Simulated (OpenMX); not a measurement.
```cif
data_structure
_symmetry_space_group_name_H-M 'P 1'
_symmetry_Int_Tables_number 1
_cell_length_a 3.1954
_cell_length_b 3.2003
_cell_length_c 3.2038
_cell_angle_alpha 103.955
_cell_angle_beta 115.471
_cell_angle_gamma 108.230
_cell_volume 25.25
loop_
_atom_site_label
_atom_site_type_symbol
_atom_site_fract_x
_atom_site_fract_y
_atom_site_fract_z
_atom_site_occupancy
Sc1 Sc 0.99854 0.00169 0.99991 1
```

Space group P-1; a structure from a database of computed crystals, not necessarily the ambient phase; changed on purpose from its base cell (cell strained at random at fixed volume).

These are results of OpenMX Kohn-Sham DFT of a periodic cell, PBE with D4, OpenMX 2013 PBE set (OpenMX), not measurements.

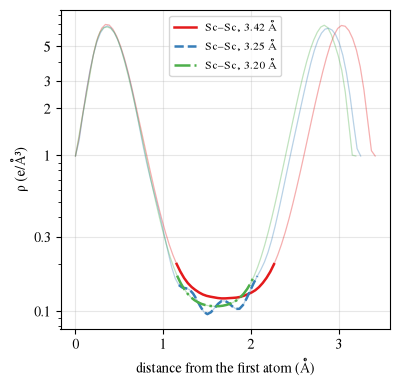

Sc. Valence pseudo-density along straight lines between neighbouring atoms. Thin, pale parts lie inside the atomic spheres.

Core electrons are replaced by pseudopotentials, and the valence fields are smoothed inside the atomic spheres.

Compare the contacts.

Sc–Sc (3.42 Å): ρ at the midpoint is about 0.12 e/Å³.
Sc–Sc (3.25 Å): ρ at the midpoint is about 0.11 e/Å³.
Sc–Sc (3.20 Å): the density is about 0.11 e/Å³ at the midpoint.

The OpenMX run behind this took 16 s of wall time on one thread of Arm Neoverse V2. The host was shared with other jobs, which can slow a run.
